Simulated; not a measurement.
# TlBr: density of states, PBE, r²SCAN and RPBE

TlBr (space group Pm3̄m, No. 221), with a = 3.980 Å. The same cell was run with PBE, r²SCAN and RPBE. Each set counts from its own valence-band top. Curves are smoothed (Gaussian, σ = 0.1 eV).

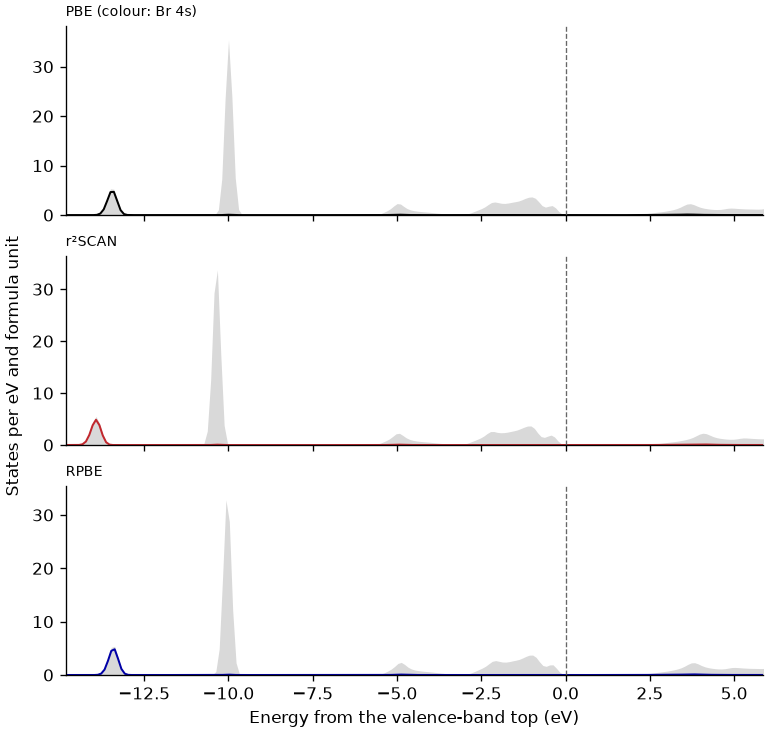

Means are taken over the group of filled bands that holds most of a shell.

| level | gap (eV) | mean energy of filled Br 4s (eV) | mean energy of filled Tl 5d (eV) | mean energy of filled Br 4p (eV) |
| --- | --- | --- | --- | --- |
| PBE | 1.86 | −13.45 | −10.00 | −1.66 |
| r²SCAN | 2.30 | −13.93 | −10.36 | −1.72 |
| RPBE | 2.00 | −13.42 | −10.04 | −1.65 |

r²SCAN gives the widest gap, 2.30 eV, and PBE the narrowest, 1.86 eV. Counted from the valence-band top, the filled Br 4s states lie at −13.42 eV on average with RPBE and at −13.93 eV with r²SCAN.

Spin–orbit coupling is left out. It splits the 6p states of Tl by over 1 eV, which narrows such gaps, often by several tenths of an eV. The Tl 5d level splits in two as well.

Values given without a source come from calculations.

What the underlying runs cost (SCF, bands and DOS, TlBr, 2 atoms, k-mesh 8×8×8, dense mesh 12×12×12), all on 2 threads of Arm Neoverse V2, shared host:

| level | cutoff | wall time |
| --- | --- | --- |
| PBE | 420 eV | 3.9 s |
| r2SCAN | 500 eV | 7.5 s |
| RPBE | 420 eV | 3.8 s |
